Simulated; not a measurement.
# Run report: ZnNH₄Cl, geometry relaxation

ZnNH₄Cl, computed with RKS PBE0-D4/def2-SVP.

The input holds or restrains some coordinates. Forces given for the steps count only the free coordinates. Figures and captions count atoms from 1; the log counts them from 0 in places.

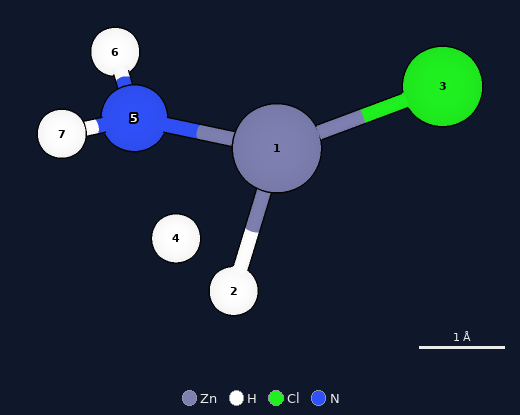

*The starting structure (ball-and-stick view, seen at a tilt; atoms are numbered from 1 in the order of the input). Sticks mark near contacts.*

## Results in brief

```json
{"quantity": "outcome", "value": "converged under the restraints of the input"}
{"quantity": "total energy", "value": "−62473.0307 eV"}
{"quantity": "mean-field energy", "value": "−62472.9293 eV"}
{"quantity": "dispersion energy", "value": "−0.1013 eV"}
{"quantity": "SCF solution under orbital rotations", "value": "stable"}
{"quantity": "largest force (length of the vector) at the end, held atoms and coordinates included", "value": "0.994 eV/Å"}
{"quantity": "dipole moment", "value": "3.57 D"}
{"quantity": "hardware", "value": "4 threads of Arm Neoverse V2, 23 GiB of memory available, shared host"}
{"quantity": "wall time", "value": "8 s (CPU time 26 s)"}
{"quantity": "peak memory", "value": "0.18 GiB"}
```

## The input
```yaml
crystal:
  periodic: [false, false, false]
  atoms:
    - {symbol: Zn, position_ang: [0.357600, -1.051400, 0.080500]}
    - {symbol: H, position_ang: [-1.166600, -0.489000, 1.090600]}
    - {symbol: Cl, position_ang: [0.148100, -2.605200, -1.342600]}
    - {symbol: H, position_ang: [-0.923000, 0.387000, 0.610000]}
    - {symbol: N, position_ang: [0.335200, 0.888200, -0.106400]}
    - {symbol: H, position_ang: [0.472500, 1.432700, -0.955100]}
    - {symbol: H, position_ang: [0.776200, 1.437800, 0.623000]}
basis:
  gaussian: {orbitals: def2-SVP}
hamiltonian: {xc: pbe0, dispersion: d4}
relax: {f_tol: 0.04, max_steps: 150, escape_saddle: false, constraints: [{distance: [0, 4]}, {distance: [1, 3]}, {distance: [0, 1]}, {distance: [3, 4]}]}
```

Launched with:
```bash
dft run in.yaml --threads 4 --pin off --events-out ev --progress --plain --max-ram 9574MiB
```

## What the program printed
```
Functional definition: PBE0
  name "PBE0"
  cite "Adamo & Barone, J. Chem. Phys. 110, 6158 (1999) doi:10.1063/1.478522"
  cite "Perdew, Burke & Ernzerhof, Phys. Rev. Lett. 77, 3865 (1996) doi:10.1103/PhysRevLett.77.3865"
  parent pbe
  parameter a = 0.25
  parameter kappa = 0.804
  parameter beta = 0.06672455060314922
  exchange = (1 - a)*pbe_x(kappa = kappa, mu = beta*pi^2/3) + a*exact_x
  correlation = pbe_c(beta = beta)
866 factors; integrals over basis functions are off by at most 2.2e-4 eV
mean field evaluation 1: about -62465.7059 eV, gradient 5.9e1 eV
mean field evaluation 2: about -62442.5629 eV, gradient 1.1e2 eV
mean field evaluation 4: about -62472.4571 eV, gradient 7.2e0 eV
mean field evaluation 8: about -62472.6207 eV, gradient 3.9e-1 eV
mean field evaluation 16: about -62472.6211 eV, gradient 2.2e-5 eV
mean field -62472.62114209 eV, -2295.8264815082 hartree, gradient 2.2e-5 eV, S^2 0.000000; 0 other end points of the search recorded, 0 dependent functions left out
the calculation of the forces begins
reference -62472.62117366 eV, -2295.8264826684 hartree; 29, 29 occupied and 54, 54 virtual orbitals, 866 factors
relax step   1: F+E_penalty+E_count = -62472.73130144 eV  Δ(F+E_penalty+E_count) = +0.000e0 eV  max|allowed force component| = 5.731e-1 eV/Å  Δτ_max = 0.0000 Å  (27 SCF iters, accepted)
  distance Zn 0 - N 4 held at 1.948713 Å   reaction = +2.4865e-1 eV/Å
  distance H 1 - H 3 held at 1.028442 Å   reaction = +1.0152e0 eV/Å
  distance Zn 0 - H 1 held at 1.913056 Å   reaction = -9.9635e-2 eV/Å
  distance H 3 - N 4 held at 1.532155 Å   reaction = +5.5073e-1 eV/Å
these checks for a lower state are left out or cut short: starts, cluster_reference, orbital_swaps, neighbouring_geometries, increment
866 factors; integrals over basis functions are off by at most 3.1e-4 eV
mean field -62472.78173814 eV, -2295.8323833041 hartree, gradient 1.0e-5 eV, S^2 0.000000; 0 other end points of the search recorded, 0 dependent functions left out
the calculation of the forces begins
reference -62472.78176984 eV, -2295.8323844694 hartree; 29, 29 occupied and 54, 54 virtual orbitals, 866 factors
relax step   2: F+E_penalty+E_count = -62472.88315595 eV  Δ(F+E_penalty+E_count) = -1.519e-1 eV  max|allowed force component| = 5.233e-1 eV/Å  Δτ_max = 0.1777 Å  (30 SCF iters, accepted)
  distance Zn 0 - N 4 held at 1.948713 Å   reaction = -5.1554e-2 eV/Å
  distance H 1 - H 3 held at 1.028442 Å   reaction = +1.0139e0 eV/Å
  distance Zn 0 - H 1 held at 1.913056 Å   reaction = -2.3221e-1 eV/Å
  distance H 3 - N 4 held at 1.532155 Å   reaction = +1.8749e-1 eV/Å
these checks for a lower state are left out or cut short: starts, cluster_reference, orbital_swaps, neighbouring_geometries, increment
866 factors; integrals over basis functions are off by at most 2.3e-4 eV
mean field -62472.86677795 eV, -2295.8355084598 hartree, gradient 6.5e-6 eV, S^2 0.000000; 0 other end points of the search recorded, 0 dependent functions left out
the calculation of the forces begins
reference -62472.86680954 eV, -2295.8355096206 hartree; 29, 29 occupied and 54, 54 virtual orbitals, 866 factors
relax step   3: F+E_penalty+E_count = -62472.96745231 eV  Δ(F+E_penalty+E_count) = -8.430e-2 eV  max|allowed force component| = 3.802e-1 eV/Å  Δτ_max = 0.1327 Å  (30 SCF iters, accepted)
  distance Zn 0 - N 4 held at 1.948713 Å   reaction = -1.9834e-1 eV/Å
  distance H 1 - H 3 held at 1.028442 Å   reaction = +1.0312e0 eV/Å
  distance Zn 0 - H 1 held at 1.913056 Å   reaction = -2.8310e-1 eV/Å
  distance H 3 - N 4 held at 1.532155 Å   reaction = +2.1908e-1 eV/Å
these checks for a lower state are left out or cut short: starts, cluster_reference, orbital_swaps, neighbouring_geometries, increment
866 factors; integrals over basis functions are off by at most 2.2e-4 eV
mean field evaluation 32: about -62472.5738 eV, gradient 8.5e0 eV
mean field -62472.89621051 eV, -2295.8365900864 hartree, gradient 1.2e-5 eV, S^2 0.000000; 0 other end points of the search recorded, 0 dependent functions left out
the calculation of the forces begins
reference -62472.89624224 eV, -2295.8365912524 hartree; 29, 29 occupied and 54, 54 virtual orbitals, 866 factors
relax step   4: F+E_penalty+E_count = -62472.99830941 eV  Δ(F+E_penalty+E_count) = -3.086e-2 eV  max|allowed force component| = 3.472e-1 eV/Å  Δτ_max = 0.1994 Å  (29 SCF iters, accepted)
  distance Zn 0 - N 4 held at 1.948713 Å   reaction = +2.8518e-1 eV/Å
  distance H 1 - H 3 held at 1.028442 Å   reaction = +1.0469e0 eV/Å
  distance Zn 0 - H 1 held at 1.913056 Å   reaction = -1.7026e-1 eV/Å
  distance H 3 - N 4 held at 1.532155 Å   reaction = +2.5671e-1 eV/Å
these checks for a lower state are left out or cut short: starts, cluster_reference, orbital_swaps, neighbouring_geometries, increment
866 factors; integrals over basis functions are off by at most 2.3e-4 eV
mean field -62472.91758059 eV, -2295.8373754222 hartree, gradient 2.0e-5 eV, S^2 0.000000; 0 other end points of the search recorded, 0 dependent functions left out
the calculation of the forces begins
reference -62472.91761225 eV, -2295.8373765859 hartree; 29, 29 occupied and 54, 54 virtual orbitals, 866 factors
relax step   5: F+E_penalty+E_count = -62473.01942375 eV  Δ(F+E_penalty+E_count) = -2.111e-2 eV  max|allowed force component| = 1.226e-1 eV/Å  Δτ_max = 0.0959 Å  (30 SCF iters, accepted)
  distance Zn 0 - N 4 held at 1.948713 Å   reaction = +1.1501e-1 eV/Å
  distance H 1 - H 3 held at 1.028442 Å   reaction = +1.0504e0 eV/Å
  distance Zn 0 - H 1 held at 1.913056 Å   reaction = -2.4234e-1 eV/Å
  distance H 3 - N 4 held at 1.532155 Å   reaction = +3.9005e-1 eV/Å
these checks for a lower state are left out or cut short: starts, cluster_reference, orbital_swaps, neighbouring_geometries, increment
866 factors; integrals over basis functions are off by at most 2.4e-4 eV
mean field -62472.92795245 eV, -2295.8377565810 hartree, gradient 2.0e-5 eV, S^2 0.000000; 0 other end points of the search recorded, 0 dependent functions left out
the calculation of the forces begins
reference -62472.92798408 eV, -2295.8377577433 hartree; 29, 29 occupied and 54, 54 virtual orbitals, 866 factors
relax step   6: F+E_penalty+E_count = -62473.02953555 eV  Δ(F+E_penalty+E_count) = -1.011e-2 eV  max|allowed force component| = 5.940e-2 eV/Å  Δτ_max = 0.1008 Å  (29 SCF iters, accepted)
  distance Zn 0 - N 4 held at 1.948713 Å   reaction = +8.2205e-2 eV/Å
  distance H 1 - H 3 held at 1.028442 Å   reaction = +1.0293e0 eV/Å
  distance Zn 0 - H 1 held at 1.913056 Å   reaction = -2.4488e-1 eV/Å
  distance H 3 - N 4 held at 1.532155 Å   reaction = +3.7894e-1 eV/Å
these checks for a lower state are left out or cut short: starts, cluster_reference, orbital_swaps, neighbouring_geometries, increment
866 factors; integrals over basis functions are off by at most 2.5e-4 eV
mean field -62472.92930575 eV, -2295.8378063138 hartree, gradient 1.9e-5 eV, S^2 0.000000; 0 other end points of the search recorded, 0 dependent functions left out
the calculation of the forces begins
reference -62472.92933741 eV, -2295.8378074774 hartree; 29, 29 occupied and 54, 54 virtual orbitals, 866 factors
relax step   7: F+E_penalty+E_count = -62473.03064517 eV  Δ(F+E_penalty+E_count) = -1.110e-3 eV  max|allowed force component| = 1.886e-2 eV/Å  Δτ_max = 0.0468 Å  (30 SCF iters, accepted)
  distance Zn 0 - N 4 held at 1.948713 Å   reaction = +6.6601e-2 eV/Å
  distance H 1 - H 3 held at 1.028442 Å   reaction = +1.0395e0 eV/Å
  distance Zn 0 - H 1 held at 1.913056 Å   reaction = -2.4801e-1 eV/Å
  distance H 3 - N 4 held at 1.532155 Å   reaction = +3.7862e-1 eV/Å
866 factors; integrals over basis functions are off by at most 2.5e-4 eV
mean field evaluation 64: about -62472.5211 eV, gradient 1.1e1 eV
```

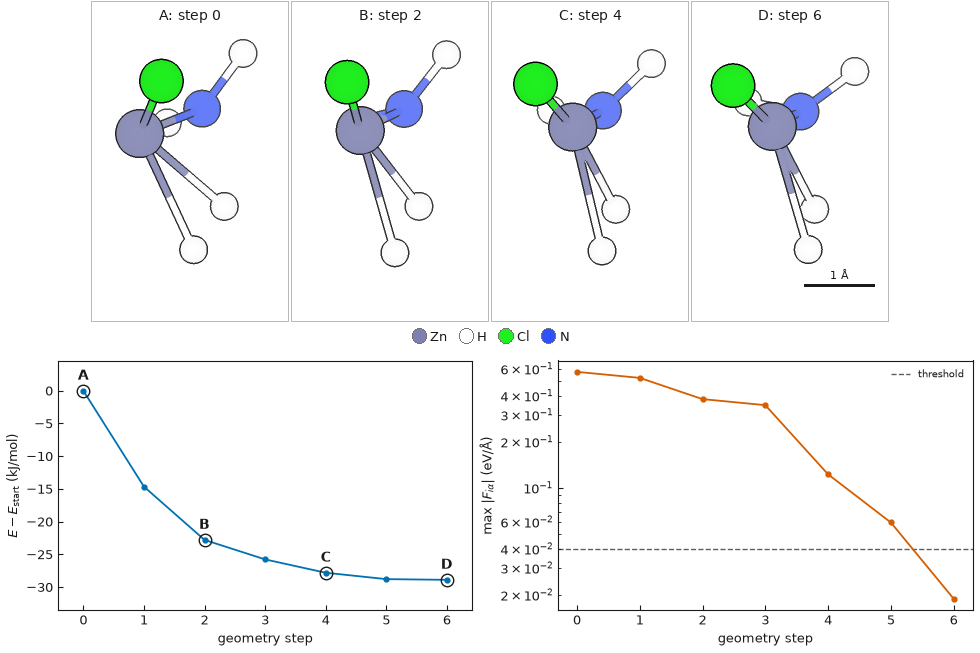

*Frames of the restrained relaxation (ball-and-stick view, seen at an oblique angle) above the curves, on which the letters mark them (the first geometry is step 0 here and step 1 in the log).*

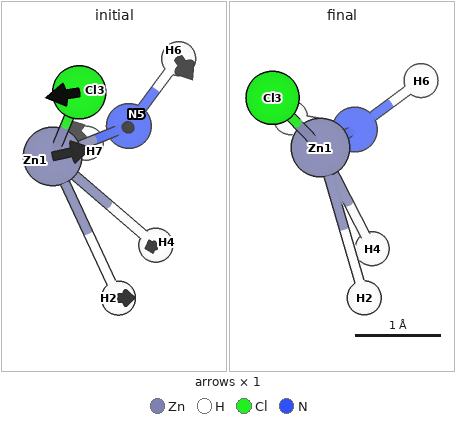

*Before (left) and after (right) the restrained relaxation, at one scale (ball-and-stick view, seen at an oblique angle). The black arrows give the displacements, at true length.*

Zn1 moves most after the best rigid fit: 0.49 Å. By element the largest moves are Zn 0.49 Å, Cl 0.43 Å, H 0.42 Å, N 0.12 Å. Distances before and after: Zn1–H4 1.997 → 1.889 Å, Zn1–Cl3 2.117 → 2.124 Å, N5–H7 1.014 → 1.021 Å. Among the angles that change: Cl3–Zn1–H4 130.0° → 155.6°, Cl3–Zn1–N5 131.7° → 157.3°, Zn1–N5–H6 127.7° → 120.9°. The energy falls by 28.9 kJ/mol in 6 geometry steps. Largest force component: 0.57 eV/Å at the start, 0.019 eV/Å at the end. (Atoms are counted from 1 in the order of the input.)

```
mean field -62472.92930575 eV, -2295.8378063138 hartree, gradient 1.9e-5 eV, S^2 0.000000; 1 other end points of the search recorded, 0 dependent functions left out
the calculation of the forces begins
reference -62472.92933741 eV, -2295.8378074774 hartree; 29, 29 occupied and 54, 54 virtual orbitals, 866 factors
Total energy: -62473.03067683 eV, -2295.8415316323 hartree
Atom 0 at     0.056608    -0.930265    -0.288951 Å, force     0.185607     0.005030    -0.148658 eV/Å
Atom 1 at    -1.343751    -0.488863     0.937401 Å, force     0.326750     0.938248    -0.044176 eV/Å
Atom 2 at     0.372121    -2.868571    -1.099064 Å, force     0.009434     0.018860     0.000544 eV/Å
Atom 3 at    -0.834649     0.381894     0.736673 Å, force    -0.225594    -0.730969     0.022796 eV/Å
Atom 4 at     0.356466     0.976597    -0.021661 Å, force    -0.306588    -0.216581     0.185697 eV/Å
Atom 5 at     0.232997     1.639049    -0.788099 Å, force     0.002973    -0.007454    -0.005147 eV/Å
Atom 6 at     1.160207     1.290259     0.523702 Å, force     0.007419    -0.007133    -0.011056 eV/Å
Dipole moment:     0.137492     0.722289     0.110544 e Å
```

## Trajectory as extended XYZ (Å, eV, eV/Å), 7 frames, from step=1 to step=7
```
7
Properties=species:S:1:pos:R:3:forces:R:3 step=1 energy=-62472.73130
Zn    0.3576   -1.0514    0.0805   -0.4966   0.6012  -0.5355
H    -1.1666   -0.4890    1.0906   -0.0450   0.8573  -0.0932
Cl    0.1481   -2.6052   -1.3426    0.1791  -0.4108   0.0141
H    -0.9230    0.3870    0.6100    0.5233  -1.0956   0.1256
N     0.3352    0.8882   -0.1064   -0.3279   0.0249   0.4605
H     0.4725    1.4327   -0.9551    0.0285  -0.1229  -0.3417
H     0.7762    1.4378    0.6230    0.1385   0.1458   0.3702
7
Properties=species:S:1:pos:R:3:forces:R:3 step=2 energy=-62472.88316
Zn    0.2247   -1.0020   -0.0267    0.0777  -0.1225  -0.6663
H    -1.1759   -0.4837    1.1689    0.2553   0.7913  -0.6777
Cl    0.1883   -2.7163   -1.3250    0.1048   0.1484   0.3255
H    -0.8730    0.3095    0.5885   -0.1555  -0.3418   0.7368
N     0.3375    0.9418   -0.1061   -0.0533  -0.0194   0.1769
H     0.5142    1.4912   -0.9556   -0.1589  -0.2662   0.1110
H     0.7842    1.4595    0.6560   -0.0703  -0.1897  -0.0061
7
Properties=species:S:1:pos:R:3:forces:R:3 step=3 energy=-62472.96745
Zn    0.1566   -0.9762   -0.1376    0.1529  -0.2181  -0.5133
H    -1.2078   -0.4928    1.1134    0.2579   0.9257  -0.4185
Cl    0.2538   -2.8109   -1.2647    0.0296   0.3242   0.2990
H    -0.8633    0.3610    0.6552   -0.1665  -0.6354   0.3826
N     0.3292    0.9644   -0.0941    0.0536   0.1281   0.3625
H     0.4487    1.5507   -0.9313   -0.1106  -0.2261   0.2679
H     0.8828    1.4040    0.6591   -0.2169  -0.2984  -0.3802
7
Properties=species:S:1:pos:R:3:forces:R:3 step=4 energy=-62472.99831
Zn    0.1124   -0.9475   -0.2272    0.0863   0.3876  -0.0741
H    -1.2336   -0.5011    1.0569    0.0325   0.9734  -0.3692
Cl    0.3164   -2.8168   -1.1607    0.0711  -0.3472  -0.1365
H    -0.8994    0.3852    0.6562    0.1341  -0.7942   0.5424
N     0.3162    0.9832   -0.0594   -0.2195  -0.2389   0.0275
H     0.3524    1.6078   -0.8676    0.0468  -0.0379   0.0488
H     1.0355    1.2892    0.6018   -0.1514   0.0572  -0.0390
7
Properties=species:S:1:pos:R:3:forces:R:3 step=5 energy=-62473.01942
Zn    0.0440   -0.9388   -0.2889    0.2698   0.0694  -0.0292
H    -1.2802   -0.4912    1.0172    0.2466   0.9537  -0.1133
Cl    0.3628   -2.8561   -1.1418   -0.0210  -0.0030  -0.0168
H    -0.8430    0.3952    0.7331   -0.1934  -0.7920  -0.0014
N     0.3346    0.9742   -0.0578   -0.3542  -0.2118   0.1718
H     0.3328    1.6129   -0.8531   -0.0490   0.0613   0.0108
H     1.0489    1.3039    0.5912    0.1011  -0.0776  -0.0218
7
Properties=species:S:1:pos:R:3:forces:R:3 step=6 energy=-62473.02954
Zn    0.0567   -0.9362   -0.2690    0.1631   0.0354  -0.1727
H    -1.3304   -0.4852    0.9688    0.3092   0.9329  -0.0611
Cl    0.3786   -2.8527   -1.1241    0.0035  -0.0084   0.0087
H    -0.8454    0.3915    0.7371   -0.1946  -0.7434   0.0132
N     0.3416    0.9773   -0.0346   -0.2521  -0.2353   0.2404
H     0.2673    1.6277   -0.8178    0.0005  -0.0011   0.0149
H     1.1316    1.2778    0.5397   -0.0296   0.0198  -0.0434
7
Properties=species:S:1:pos:R:3:forces:R:3 step=7 energy=-62473.03064
Zn    0.0566   -0.9303   -0.2890    0.1856   0.0050  -0.1487
H    -1.3438   -0.4889    0.9374    0.3267   0.9382  -0.0442
Cl    0.3721   -2.8686   -1.0991    0.0094   0.0189   0.0005
H    -0.8346    0.3819    0.7367   -0.2256  -0.7310   0.0228
N     0.3565    0.9766   -0.0217   -0.3066  -0.2166   0.1857
H     0.2330    1.6390   -0.7881    0.0030  -0.0075  -0.0051
H     1.1602    1.2903    0.5237    0.0074  -0.0071  -0.0111
```

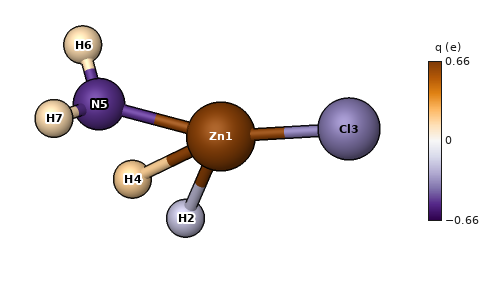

*Mulliken charges, as the colour of each atom (ball-and-stick view, seen at a tilt; atoms are numbered from 1 in the order of the input).*

By element: Zn +0.63, H −0.21 to +0.18, Cl −0.38 and N −0.51 e.
